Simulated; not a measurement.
# Run report: Si$_{2}$H$_{5}$Cl$_{2}$OF$_{3}$, geometry relaxation (part 1 of 3)

The run: geometry relaxation of Si$_{2}$H$_{5}$Cl$_{2}$OF$_{3}$. Method and program: RKS PBE0-D4/def2-TZVP.

The geometry is a transition state displaced along its imaginary mode. The reaction was set up to form Si1–Cl8, H7–F10 and O2–H9 and to break Si1–O2, H7–Cl8 and H9–F10 (atoms counted from 1 in the order of the input); sticks are drawn by distance alone. Figures and captions count atoms from 1; the log counts them from 0 in places.

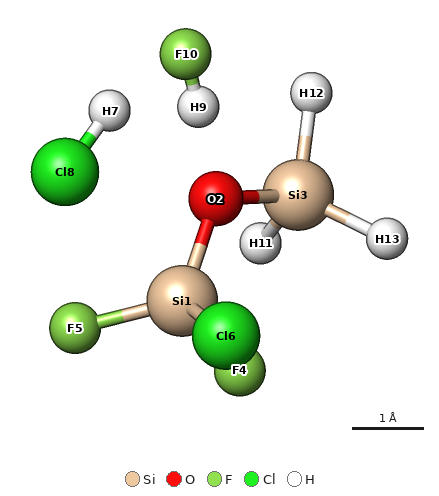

**Figure 1.** The starting structure (ball-and-stick view, seen at a tilt; atoms are numbered from 1 in the order of the input). Bond lengths as drawn: Cl–H 1.16 Å, Cl–Si 2.01 Å, F–H 0.82 Å, F–Si 1.59 to 1.60 Å, H–Si 1.48 Å and O–Si 1.64 to 1.71 Å.

Input file:
```yaml
crystal:
  periodic: [false, false, false]
  atoms:
    - {symbol: Si, position_ang: [-0.851502, 0.792681, 0.787759]}
    - {symbol: O, position_ang: [0.141591, -0.059697, -0.196441]}
    - {symbol: Si, position_ang: [-0.225544, -0.184889, -1.863352]}
    - {symbol: F, position_ang: [-1.906089, 1.337856, -0.263615]}
    - {symbol: F, position_ang: [-0.213872, 2.138356, 1.369411]}
    - {symbol: Cl, position_ang: [-1.980838, -0.243722, 2.085169]}
    - {symbol: H, position_ang: [1.649627, -0.698509, 1.792040]}
    - {symbol: Cl, position_ang: [1.231680, -0.016871, 2.637787]}
    - {symbol: H, position_ang: [1.206938, -0.936885, 0.165262]}
    - {symbol: F, position_ang: [1.839045, -1.411643, 0.383369]}
    - {symbol: H, position_ang: [-0.211451, 1.163692, -2.475514]}
    - {symbol: H, position_ang: [0.859546, -1.028648, -2.399575]}
    - {symbol: H, position_ang: [-1.539032, -0.851721, -2.022299]}
basis:
  gaussian: {orbitals: def2-TZVP}
hamiltonian: {xc: pbe0, dispersion: d4}
relax: {f_tol: 0.005, max_steps: 200}
```

Command:
```bash
dft run in.yaml --threads 4 --pin off --events-out ev --progress --plain --max-ram 46080MiB --backend cuda --devices 0, --max-vram 37GiB
```

Log:
```
Functional definition: PBE0
  name "PBE0"
  cite "Adamo & Barone, J. Chem. Phys. 110, 6158 (1999) doi:10.1063/1.478522"
  cite "Perdew, Burke & Ernzerhof, Phys. Rev. Lett. 77, 3865 (1996) doi:10.1103/PhysRevLett.77.3865"
  parent pbe
  parameter a = 0.25
  parameter kappa = 0.804
  parameter beta = 0.06672455060314922
  exchange = (1 - a)*pbe_x(kappa = kappa, mu = beta*pi^2/3) + a*exact_x
  correlation = pbe_c(beta = beta)
1911 factors; their error is unknown
mean field evaluation 1: about -51060.4799 eV, gradient 6.9e1 eV
mean field evaluation 2: about -51053.2268 eV, gradient 9.7e1 eV
mean field evaluation 4: about -51066.9717 eV, gradient 3.9e0 eV
mean field evaluation 8: about -51066.9897 eV, gradient 9.4e-2 eV
mean field evaluation 16: about -51067.1644 eV, gradient 8.3e-5 eV
mean field -51067.16443771 eV, -1876.6836785185 hartree, gradient 3.4e-5 eV, S^2 0.000000; 0 other end points of the search recorded, 0 dependent functions left out
the calculation of the forces begins
reference -51067.16447331 eV, -1876.6836798270 hartree; 51, 51 occupied and 251, 251 virtual orbitals, 1911 factors
relax step   1: F+E_penalty+E_count = -51067.52956283 eV  Δ(F+E_penalty+E_count) = +0.000e0 eV  max|allowed force component| = 9.017e0 eV/Å  Δτ_max = 0.0000 Å  (29 SCF iters, accepted)
these checks for a lower state are left out or cut short: starts, cluster_reference, orbital_swaps, neighbouring_geometries, increment
1911 factors; their error is unknown
mean field -51068.45040574 eV, -1876.7309369722 hartree, gradient 1.7e-5 eV, S^2 0.000000; 0 other end points of the search recorded, 0 dependent functions left out
the calculation of the forces begins
reference -51068.45044180 eV, -1876.7309382971 hartree; 51, 51 occupied and 251, 251 virtual orbitals, 1911 factors
relax step   2: F+E_penalty+E_count = -51068.80868544 eV  Δ(F+E_penalty+E_count) = -1.279e0 eV  max|allowed force component| = 1.757e0 eV/Å  Δτ_max = 0.1991 Å  (31 SCF iters, accepted)
[... from here on the SCF iterations and repeated set-up lines of each step are left out, up to the last step ...]
relax step   3: F+E_penalty+E_count = -51069.02159880 eV  Δ(F+E_penalty+E_count) = -2.129e-1 eV  max|allowed force component| = 5.448e-1 eV/Å  Δτ_max = 0.1948 Å  (30 SCF iters, accepted)
relax step   4: F+E_penalty+E_count = -51069.09540283 eV  Δ(F+E_penalty+E_count) = -7.380e-2 eV  max|allowed force component| = 3.719e-1 eV/Å  Δτ_max = 0.1949 Å  (30 SCF iters, accepted)
relax step   5: F+E_penalty+E_count = -51069.12403092 eV  Δ(F+E_penalty+E_count) = -2.863e-2 eV  max|allowed force component| = 7.198e-1 eV/Å  Δτ_max = 0.1999 Å  (36 SCF iters, accepted)
relax step   6: F+E_penalty+E_count = -51069.16063185 eV  Δ(F+E_penalty+E_count) = -3.660e-2 eV  max|allowed force component| = 3.862e-1 eV/Å  Δτ_max = 0.1904 Å  (31 SCF iters, accepted)
relax step   7: F+E_penalty+E_count = -51069.17114778 eV  Δ(F+E_penalty+E_count) = -1.052e-2 eV  max|allowed force component| = 1.632e-1 eV/Å  Δτ_max = 0.0688 Å  (30 SCF iters, accepted)
relax step   8: F+E_penalty+E_count = -51069.17275865 eV  Δ(F+E_penalty+E_count) = -1.611e-3 eV  max|allowed force component| = 1.982e-1 eV/Å  Δτ_max = 0.0926 Å  (31 SCF iters, accepted)
relax step   9: F+E_penalty+E_count = -51069.17821520 eV  Δ(F+E_penalty+E_count) = -5.457e-3 eV  max|allowed force component| = 6.771e-2 eV/Å  Δτ_max = 0.0803 Å  (31 SCF iters, accepted)
relax step  10: F+E_penalty+E_count = -51069.17929853 eV  Δ(F+E_penalty+E_count) = -1.083e-3 eV  max|allowed force component| = 2.530e-2 eV/Å  Δτ_max = 0.0483 Å  (30 SCF iters, accepted)
relax step  11: F+E_penalty+E_count = -51069.17945663 eV  Δ(F+E_penalty+E_count) = -1.581e-4 eV  max|allowed force component| = 1.015e-2 eV/Å  Δτ_max = 0.0190 Å  (31 SCF iters, accepted)
relax step  12: F+E_penalty+E_count = -51069.17958032 eV  Δ(F+E_penalty+E_count) = -1.237e-4 eV  max|allowed force component| = 8.016e-3 eV/Å  Δτ_max = 0.0239 Å  (30 SCF iters, accepted)
relax step  13: F+E_penalty+E_count = -51069.17962565 eV  Δ(F+E_penalty+E_count) = -4.533e-5 eV  max|allowed force component| = 7.797e-3 eV/Å  Δτ_max = 0.0166 Å  (31 SCF iters, accepted)
relax step  14: F+E_penalty+E_count = -51069.17967874 eV  Δ(F+E_penalty+E_count) = -5.308e-5 eV  max|allowed force component| = 1.021e-2 eV/Å  Δτ_max = 0.0118 Å  (32 SCF iters, accepted)
relax step  15: F+E_penalty+E_count = -51069.17978868 eV  Δ(F+E_penalty+E_count) = -1.099e-4 eV  max|allowed force component| = 1.896e-2 eV/Å  Δτ_max = 0.0298 Å  (31 SCF iters, accepted)
relax step  16: F+E_penalty+E_count = -51069.17991261 eV  Δ(F+E_penalty+E_count) = -1.239e-4 eV  max|allowed force component| = 6.815e-2 eV/Å  Δτ_max = 0.0608 Å  (31 SCF iters, accepted)
relax step  17: F+E_penalty+E_count = -51069.18008012 eV  Δ(F+E_penalty+E_count) = -1.675e-4 eV  max|allowed force component| = 6.263e-2 eV/Å  Δτ_max = 0.0137 Å  (32 SCF iters, accepted)
relax step  18: F+E_penalty+E_count = -51069.18054430 eV  Δ(F+E_penalty+E_count) = -4.642e-4 eV  max|allowed force component| = 6.510e-2 eV/Å  Δτ_max = 0.0834 Å  (30 SCF iters, accepted)
relax step  19: F+E_penalty+E_count = -51069.18091705 eV  Δ(F+E_penalty+E_count) = -3.728e-4 eV  max|allowed force component| = 1.003e-1 eV/Å  Δτ_max = 0.0788 Å  (30 SCF iters, accepted)
relax step  20: F+E_penalty+E_count = -51069.18127708 eV  Δ(F+E_penalty+E_count) = -3.600e-4 eV  max|allowed force component| = 1.068e-1 eV/Å  Δτ_max = 0.0657 Å  (30 SCF iters, accepted)
relax step  21: F+E_penalty+E_count = -51069.18172505 eV  Δ(F+E_penalty+E_count) = -4.480e-4 eV  max|allowed force component| = 1.131e-1 eV/Å  Δτ_max = 0.0389 Å  (30 SCF iters, accepted)
relax step  22: F+E_penalty+E_count = -51069.18318177 eV  Δ(F+E_penalty+E_count) = -1.457e-3 eV  max|allowed force component| = 9.411e-2 eV/Å  Δτ_max = 0.1460 Å  (30 SCF iters, accepted)
relax step  23: F+E_penalty+E_count = -51069.18297186 eV  Δ(F+E_penalty+E_count) = +2.099e-4 eV  max|allowed force component| = 2.587e-1 eV/Å  Δτ_max = 0.1394 Å  (30 SCF iters, rejected (line search))
relax step  24: F+E_penalty+E_count = -51069.18428441 eV  Δ(F+E_penalty+E_count) = -1.103e-3 eV  max|allowed force component| = 8.906e-2 eV/Å  Δτ_max = 0.0677 Å  (29 SCF iters, accepted)
relax step  25: F+E_penalty+E_count = -51069.18502369 eV  Δ(F+E_penalty+E_count) = -7.393e-4 eV  max|allowed force component| = 1.331e-1 eV/Å  Δτ_max = 0.0971 Å  (31 SCF iters, accepted)
relax step  26: F+E_penalty+E_count = -51069.18620410 eV  Δ(F+E_penalty+E_count) = -1.180e-3 eV  max|allowed force component| = 1.840e-1 eV/Å  Δτ_max = 0.0798 Å  (29 SCF iters, accepted)
relax step  27: F+E_penalty+E_count = -51069.18763809 eV  Δ(F+E_penalty+E_count) = -1.434e-3 eV  max|allowed force component| = 1.540e-1 eV/Å  Δτ_max = 0.0921 Å  (31 SCF iters, accepted)
relax step  28: F+E_penalty+E_count = -51069.18927736 eV  Δ(F+E_penalty+E_count) = -1.639e-3 eV  max|allowed force component| = 1.870e-1 eV/Å  Δτ_max = 0.1510 Å  (30 SCF iters, accepted)
relax step  29: F+E_penalty+E_count = -51069.18929225 eV  Δ(F+E_penalty+E_count) = -1.489e-5 eV  max|allowed force component| = 3.194e-1 eV/Å  Δτ_max = 0.1199 Å  (31 SCF iters, accepted)
relax step  30: F+E_penalty+E_count = -51069.19153241 eV  Δ(F+E_penalty+E_count) = -2.240e-3 eV  max|allowed force component| = 1.390e-1 eV/Å  Δτ_max = 0.0198 Å  (32 SCF iters, accepted)
relax step  31: F+E_penalty+E_count = -51069.18753112 eV  Δ(F+E_penalty+E_count) = +4.001e-3 eV  max|allowed force component| = 2.807e-1 eV/Å  Δτ_max = 0.0649 Å  (31 SCF iters, rejected (line search))
relax step  32: F+E_penalty+E_count = -51069.19395454 eV  Δ(F+E_penalty+E_count) = -2.422e-3 eV  max|allowed force component| = 3.953e-2 eV/Å  Δτ_max = 0.0325 Å  (30 SCF iters, accepted)
relax step  33: F+E_penalty+E_count = -51069.19649633 eV  Δ(F+E_penalty+E_count) = -2.542e-3 eV  max|allowed force component| = 2.866e-2 eV/Å  Δτ_max = 0.0977 Å  (32 SCF iters, accepted)
relax step  34: F+E_penalty+E_count = -51069.19949271 eV  Δ(F+E_penalty+E_count) = -2.996e-3 eV  max|allowed force component| = 5.068e-2 eV/Å  Δτ_max = 0.1461 Å  (30 SCF iters, accepted)
relax step  35: F+E_penalty+E_count = -51069.20180292 eV  Δ(F+E_penalty+E_count) = -2.310e-3 eV  max|allowed force component| = 1.655e-1 eV/Å  Δτ_max = 0.1936 Å  (31 SCF iters, accepted)
relax step  36: F+E_penalty+E_count = -51069.20411432 eV  Δ(F+E_penalty+E_count) = -2.311e-3 eV  max|allowed force component| = 1.075e-1 eV/Å  Δτ_max = 0.0995 Å  (31 SCF iters, accepted)
relax step  37: F+E_penalty+E_count = -51069.20531348 eV  Δ(F+E_penalty+E_count) = -1.199e-3 eV  max|allowed force component| = 1.112e-1 eV/Å  Δτ_max = 0.1954 Å  (30 SCF iters, accepted)
relax step  38: F+E_penalty+E_count = -51069.20906206 eV  Δ(F+E_penalty+E_count) = -3.749e-3 eV  max|allowed force component| = 1.982e-1 eV/Å  Δτ_max = 0.1610 Å  (30 SCF iters, accepted)
relax step  39: F+E_penalty+E_count = -51069.21027060 eV  Δ(F+E_penalty+E_count) = -1.209e-3 eV  max|allowed force component| = 1.366e-1 eV/Å  Δτ_max = 0.0789 Å  (31 SCF iters, accepted)
relax step  40: F+E_penalty+E_count = -51069.21120588 eV  Δ(F+E_penalty+E_count) = -9.353e-4 eV  max|allowed force component| = 1.053e-1 eV/Å  Δτ_max = 0.0395 Å  (30 SCF iters, accepted)
relax step  41: F+E_penalty+E_count = -51069.21168589 eV  Δ(F+E_penalty+E_count) = -4.800e-4 eV  max|allowed force component| = 1.178e-1 eV/Å  Δτ_max = 0.0179 Å  (30 SCF iters, accepted)
relax step  42: F+E_penalty+E_count = -51069.21245780 eV  Δ(F+E_penalty+E_count) = -7.719e-4 eV  max|allowed force component| = 5.721e-2 eV/Å  Δτ_max = 0.0442 Å  (30 SCF iters, accepted)
relax step  43: F+E_penalty+E_count = -51069.21283950 eV  Δ(F+E_penalty+E_count) = -3.817e-4 eV  max|allowed force component| = 5.073e-2 eV/Å  Δτ_max = 0.0253 Å  (31 SCF iters, accepted)
relax step  44: F+E_penalty+E_count = -51069.21303067 eV  Δ(F+E_penalty+E_count) = -1.912e-4 eV  max|allowed force component| = 2.498e-2 eV/Å  Δτ_max = 0.0191 Å  (31 SCF iters, accepted)
relax step  45: F+E_penalty+E_count = -51069.21314498 eV  Δ(F+E_penalty+E_count) = -1.143e-4 eV  max|allowed force component| = 1.705e-2 eV/Å  Δτ_max = 0.0121 Å  (31 SCF iters, accepted)
relax step  46: F+E_penalty+E_count = -51069.21323879 eV  Δ(F+E_penalty+E_count) = -9.381e-5 eV  max|allowed force component| = 1.965e-2 eV/Å  Δτ_max = 0.0192 Å  (31 SCF iters, accepted)
relax step  47: F+E_penalty+E_count = -51069.21329085 eV  Δ(F+E_penalty+E_count) = -5.205e-5 eV  max|allowed force component| = 1.654e-2 eV/Å  Δτ_max = 0.0130 Å  (31 SCF iters, accepted)
relax step  48: F+E_penalty+E_count = -51069.21333747 eV  Δ(F+E_penalty+E_count) = -4.662e-5 eV  max|allowed force component| = 1.557e-2 eV/Å  Δτ_max = 0.0085 Å  (32 SCF iters, accepted)
relax step  49: F+E_penalty+E_count = -51069.21346038 eV  Δ(F+E_penalty+E_count) = -1.229e-4 eV  max|allowed force component| = 2.522e-2 eV/Å  Δτ_max = 0.0354 Å  (31 SCF iters, accepted)
relax step  50: F+E_penalty+E_count = -51069.21358765 eV  Δ(F+E_penalty+E_count) = -1.273e-4 eV  max|allowed force component| = 3.694e-2 eV/Å  Δτ_max = 0.0616 Å  (30 SCF iters, accepted)
relax step  51: F+E_penalty+E_count = -51069.21372436 eV  Δ(F+E_penalty+E_count) = -1.367e-4 eV  max|allowed force component| = 4.709e-2 eV/Å  Δτ_max = 0.0214 Å  (31 SCF iters, accepted)
relax step  52: F+E_penalty+E_count = -51069.21397766 eV  Δ(F+E_penalty+E_count) = -2.533e-4 eV  max|allowed force component| = 6.948e-2 eV/Å  Δτ_max = 0.0664 Å  (30 SCF iters, accepted)
relax step  53: F+E_penalty+E_count = -51069.21422078 eV  Δ(F+E_penalty+E_count) = -2.431e-4 eV  max|allowed force component| = 6.220e-2 eV/Å  Δτ_max = 0.0395 Å  (31 SCF iters, accepted)
relax step  54: F+E_penalty+E_count = -51069.21465905 eV  Δ(F+E_penalty+E_count) = -4.383e-4 eV  max|allowed force component| = 7.251e-2 eV/Å  Δτ_max = 0.0460 Å  (30 SCF iters, accepted)
relax step  55: F+E_penalty+E_count = -51069.21516922 eV  Δ(F+E_penalty+E_count) = -5.102e-4 eV  max|allowed force component| = 8.840e-2 eV/Å  Δτ_max = 0.0685 Å  (30 SCF iters, accepted)
relax step  56: F+E_penalty+E_count = -51069.21550769 eV  Δ(F+E_penalty+E_count) = -3.385e-4 eV  max|allowed force component| = 8.771e-2 eV/Å  Δτ_max = 0.0451 Å  (29 SCF iters, accepted)
relax step  57: F+E_penalty+E_count = -51069.21600997 eV  Δ(F+E_penalty+E_count) = -5.023e-4 eV  max|allowed force component| = 7.700e-2 eV/Å  Δτ_max = 0.0446 Å  (30 SCF iters, accepted)
relax step  58: F+E_penalty+E_count = -51069.21647386 eV  Δ(F+E_penalty+E_count) = -4.639e-4 eV  max|allowed force component| = 5.896e-2 eV/Å  Δτ_max = 0.0449 Å  (30 SCF iters, accepted)
relax step  59: F+E_penalty+E_count = -51069.21695014 eV  Δ(F+E_penalty+E_count) = -4.763e-4 eV  max|allowed force component| = 6.644e-2 eV/Å  Δτ_max = 0.0522 Å  (30 SCF iters, accepted)
relax step  60: F+E_penalty+E_count = -51069.21729899 eV  Δ(F+E_penalty+E_count) = -3.489e-4 eV  max|allowed force component| = 3.339e-2 eV/Å  Δτ_max = 0.0348 Å  (31 SCF iters, accepted)
relax step  61: F+E_penalty+E_count = -51069.21753610 eV  Δ(F+E_penalty+E_count) = -2.371e-4 eV  max|allowed force component| = 2.515e-2 eV/Å  Δτ_max = 0.0330 Å  (30 SCF iters, accepted)
relax step  62: F+E_penalty+E_count = -51069.21773333 eV  Δ(F+E_penalty+E_count) = -1.972e-4 eV  max|allowed force component| = 2.836e-2 eV/Å  Δτ_max = 0.0445 Å  (30 SCF iters, accepted)
relax step  63: F+E_penalty+E_count = -51069.21783478 eV  Δ(F+E_penalty+E_count) = -1.015e-4 eV  max|allowed force component| = 6.658e-2 eV/Å  Δτ_max = 0.0600 Å  (31 SCF iters, accepted)
relax step  64: F+E_penalty+E_count = -51069.21789674 eV  Δ(F+E_penalty+E_count) = -6.196e-5 eV  max|allowed force component| = 6.405e-2 eV/Å  Δτ_max = 0.0182 Å  (31 SCF iters, accepted)
relax step  65: F+E_penalty+E_count = -51069.21807820 eV  Δ(F+E_penalty+E_count) = -1.815e-4 eV  max|allowed force component| = 4.521e-2 eV/Å  Δτ_max = 0.0134 Å  (31 SCF iters, accepted)
relax step  66: F+E_penalty+E_count = -51069.21826438 eV  Δ(F+E_penalty+E_count) = -1.862e-4 eV  max|allowed force component| = 2.302e-2 eV/Å  Δτ_max = 0.0210 Å  (31 SCF iters, accepted)
relax step  67: F+E_penalty+E_count = -51069.21851600 eV  Δ(F+E_penalty+E_count) = -2.516e-4 eV  max|allowed force component| = 3.212e-2 eV/Å  Δτ_max = 0.0544 Å  (29 SCF iters, accepted)
relax step  68: F+E_penalty+E_count = -51069.21862740 eV  Δ(F+E_penalty+E_count) = -1.114e-4 eV  max|allowed force component| = 6.587e-2 eV/Å  Δτ_max = 0.0660 Å  (31 SCF iters, accepted)
relax step  69: F+E_penalty+E_count = -51069.21881741 eV  Δ(F+E_penalty+E_count) = -1.900e-4 eV  max|allowed force component| = 5.386e-2 eV/Å  Δτ_max = 0.0044 Å  (31 SCF iters, accepted)
relax step  70: F+E_penalty+E_count = -51069.21889672 eV  Δ(F+E_penalty+E_count) = -7.931e-5 eV  max|allowed force component| = 1.970e-2 eV/Å  Δτ_max = 0.0143 Å  (32 SCF iters, accepted)
relax step  71: F+E_penalty+E_count = -51069.21918943 eV  Δ(F+E_penalty+E_count) = -2.927e-4 eV  max|allowed force component| = 2.084e-2 eV/Å  Δτ_max = 0.0400 Å  (30 SCF iters, accepted)
relax step  72: F+E_penalty+E_count = -51069.21475095 eV  Δ(F+E_penalty+E_count) = +4.438e-3 eV  max|allowed force component| = 3.710e-1 eV/Å  Δτ_max = 0.1950 Å  (30 SCF iters, rejected (line search))
relax step  73: F+E_penalty+E_count = -51069.21922879 eV  Δ(F+E_penalty+E_count) = -3.935e-5 eV  max|allowed force component| = 1.739e-2 eV/Å  Δτ_max = 0.0043 Å  (23 SCF iters, accepted)
relax step  74: F+E_penalty+E_count = -51069.21957957 eV  Δ(F+E_penalty+E_count) = -3.508e-4 eV  max|allowed force component| = 1.172e-2 eV/Å  Δτ_max = 0.0619 Å  (30 SCF iters, accepted)
relax step  75: F+E_penalty+E_count = -51069.21832780 eV  Δ(F+E_penalty+E_count) = +1.252e-3 eV  max|allowed force component| = 2.160e-1 eV/Å  Δτ_max = 0.1276 Å  (29 SCF iters, rejected (line search))
relax step  76: F+E_penalty+E_count = -51069.21978322 eV  Δ(F+E_penalty+E_count) = -2.036e-4 eV  max|allowed force component| = 2.430e-2 eV/Å  Δτ_max = 0.0334 Å  (30 SCF iters, accepted)
relax step  77: F+E_penalty+E_count = -51069.22002116 eV  Δ(F+E_penalty+E_count) = -2.379e-4 eV  max|allowed force component| = 6.562e-2 eV/Å  Δτ_max = 0.0745 Å  (31 SCF iters, accepted)
relax step  78: F+E_penalty+E_count = -51069.22018606 eV  Δ(F+E_penalty+E_count) = -1.649e-4 eV  max|allowed force component| = 5.128e-2 eV/Å  Δτ_max = 0.0073 Å  (32 SCF iters, accepted)
relax step  79: F+E_penalty+E_count = -51069.22053243 eV  Δ(F+E_penalty+E_count) = -3.464e-4 eV  max|allowed force component| = 3.300e-2 eV/Å  Δτ_max = 0.0486 Å  (30 SCF iters, accepted)
relax step  80: F+E_penalty+E_count = -51069.22030502 eV  Δ(F+E_penalty+E_count) = +2.274e-4 eV  max|allowed force component| = 1.884e-1 eV/Å  Δτ_max = 0.1289 Å  (30 SCF iters, rejected (line search))
relax step  81: F+E_penalty+E_count = -51069.22098477 eV  Δ(F+E_penalty+E_count) = -4.523e-4 eV  max|allowed force component| = 1.276e-2 eV/Å  Δτ_max = 0.0632 Å  (31 SCF iters, accepted)
```

Time and hardware: the PBE0-D4/def2-TZVP run behind this (13 atoms in its input) took 5.7 min of wall time on one NVIDIA H100 GPU, with 4 threads of AMD EPYC 7R13. The host and GPU were shared, and the program was a development build.
